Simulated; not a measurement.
# The band structure of Zn₂SeS

Zn₂SeS (space group R3m, No. 160); a = 3.860 Å and c = 18.936 Å. These bands were computed with PBEsol (a plane-wave cutoff of 420 eV and 9 × 9 × 9 k-points). Dots are the computed points. Zero is the top of the valence band.

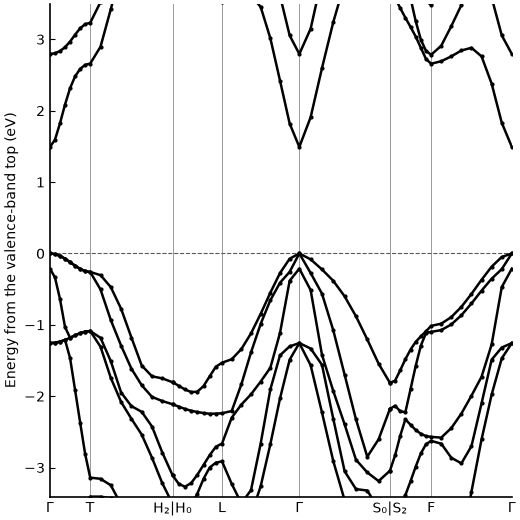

**Where on the path is the highest filled state?** At Γ.

**Where does the lowest empty state lie?** At Γ.

**Is the gap on this path direct, and how large is it?** Direct, 1.49 eV.

PBEsol as a rule gives too small a gap, so the measured one is probably larger. The run leaves out spin–orbit coupling, which splits some of these bands by up to a few tenths of an eV. The structure is taken as given: this run doesn't tell whether it is the form that the compound takes at room conditions.

What the underlying runs cost (PBEsol+D4, Zn2SeS, 4 atoms, k-mesh 9×9×9, cutoff 420 eV), all on 2 threads of Intel Xeon Platinum 8488C (Sapphire Rapids), shared host:

| run | dense mesh | wall time |
| --- | --- | --- |
| cell relaxation | – | 20 s |
| SCF, dense-mesh levels and bands, from a saved state | 18×18×18 | 38 s |
